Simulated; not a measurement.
# Single-point calculation, with input and output: C₆H₅O (charge −1)

System: C₆H₅O, charge −1, SMILES [O-]c1ccccc1.
Method: RKS LC-wPBE/def2-TZVPPD.

The geometry comes from this level: PBE0-D4/def2-TZVPD.

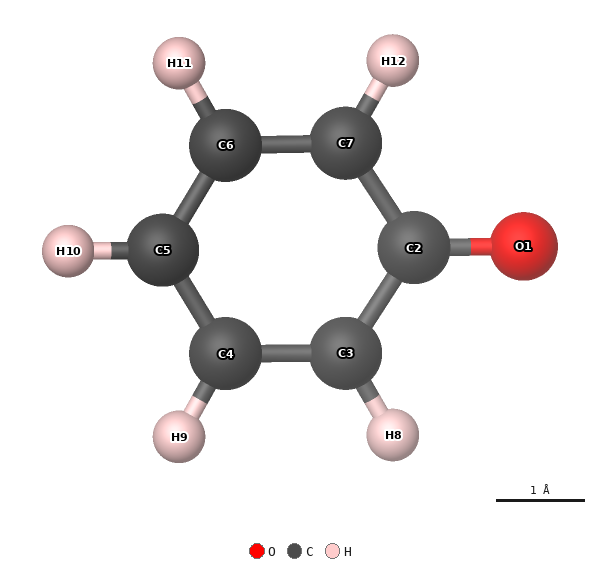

The structure (ball-and-stick view, seen on its broad side; atoms are numbered from 1 in the order of the input). Bond lengths as drawn: C–C 1.38 to 1.44 Å, C–H 1.09 Å and C–O 1.26 Å.

**Summary**

- outcome: converged
- total energy: −8348.4313 eV
- SCF solution under orbital rotations: stable
- HOMO: −2.73 eV
- LUMO: 5.05 eV
- hardware: 4 threads of Intel Xeon, 31 GiB of memory available, shared host
- wall time: 4.3 s (CPU time 15 s)
- peak memory: 0.91 GiB

**The input**
```yaml
crystal:
  periodic: [false, false, false]
  atoms:
    - {symbol: O, position_ang: [-0.219955, -2.694619, -0.221895]}
    - {symbol: C, position_ang: [-0.117644, -1.441547, -0.118695]}
    - {symbol: C, position_ang: [-0.730908, -0.686354, 0.941322]}
    - {symbol: C, position_ang: [-0.612573, 0.685351, 1.044828]}
    - {symbol: C, position_ang: [0.116875, 1.431690, 0.117907]}
    - {symbol: C, position_ang: [0.728812, 0.738281, -0.927565]}
    - {symbol: C, position_ang: [0.623256, -0.632915, -1.049939]}
    - {symbol: H, position_ang: [-1.304515, -1.246694, 1.675544]}
    - {symbol: H, position_ang: [-1.102452, 1.196829, 1.872845]}
    - {symbol: H, position_ang: [0.204821, 2.509591, 0.206648]}
    - {symbol: H, position_ang: [1.305565, 1.291842, -1.667922]}
    - {symbol: H, position_ang: [1.108718, -1.151445, -1.873068]}
basis:
  gaussian: {orbitals: "def2-TZVPPD.json"}
total_charge: -1
hamiltonian: {xc: {name: LC-wPBE}}
output: {orbitals: {seedname: orbitals}}
```

Run as:
```bash
dft run in.yaml --threads 4 --pin off --events-out ev --progress --plain --max-ram 10444MiB
```

**What the program printed**
```
Functional definition: LC-wPBE
  name "LC-wPBE"
  cite "Vydrov & Scuseria, J. Chem. Phys. 125, 234109 (2006) doi:10.1063/1.2409292"
  cite "Heyd & Scuseria, J. Chem. Phys. 120, 7274 (2004) doi:10.1063/1.1668634"
  cite "Ernzerhof & Perdew, J. Chem. Phys. 109, 3313 (1998) doi:10.1063/1.476928"
  cite "Perdew, Burke & Ernzerhof, Phys. Rev. Lett. 77, 3865 (1996) doi:10.1103/PhysRevLett.77.3865"
  parent pbe
  parameter omega = 0.4/bohr
  exchange = pbe_x_sr(omega) + exact_x_lr(omega)
  correlation = pbe_c
1523 factors; their error is unknown
568 factors; integrals over basis functions are off by at most 4.1e-5 eV
mean field evaluation 1: about -8344.7918 eV, gradient 4.2e1 eV
mean field evaluation 2: about -8345.3239 eV, gradient 4.5e1 eV
mean field evaluation 4: about -8348.4543 eV, gradient 2.9e0 eV
mean field evaluation 8: about -8348.4813 eV, gradient 2.2e-1 eV
mean field evaluation 16: about -8348.4313 eV, gradient 9.8e-4 eV
mean field -8348.43126628 eV, -306.7991902657 hartree, gradient 8.4e-5 eV, S^2 0.000000; 0 other end points of the search recorded, 0 dependent functions left out
reference -8348.43126629 eV, -306.7991902661 hartree; 25, 25 occupied and 322, 322 virtual orbitals, 1523 factors
Total energy: -8348.43126629 eV, -306.7991902661 hartree
```

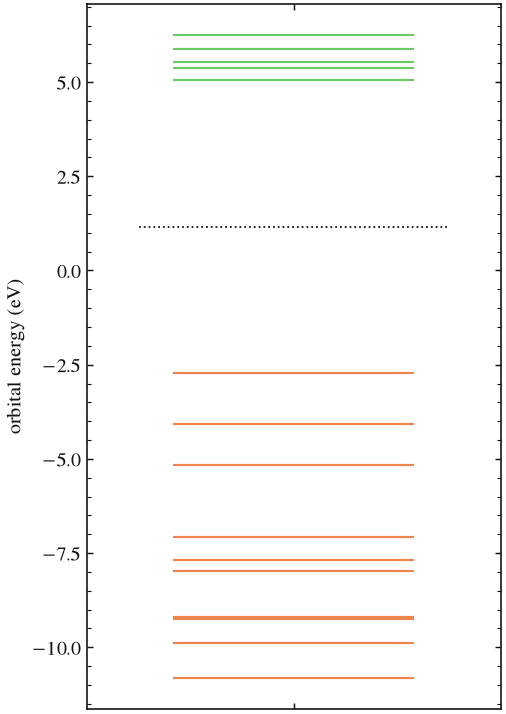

Orbital energies near the frontier; the dotted line parts filled from empty levels, and levels within 0.02 eV of each other stand side by side. Highest filled −2.73 eV, lowest empty 5.05 eV, 7.78 eV apart.
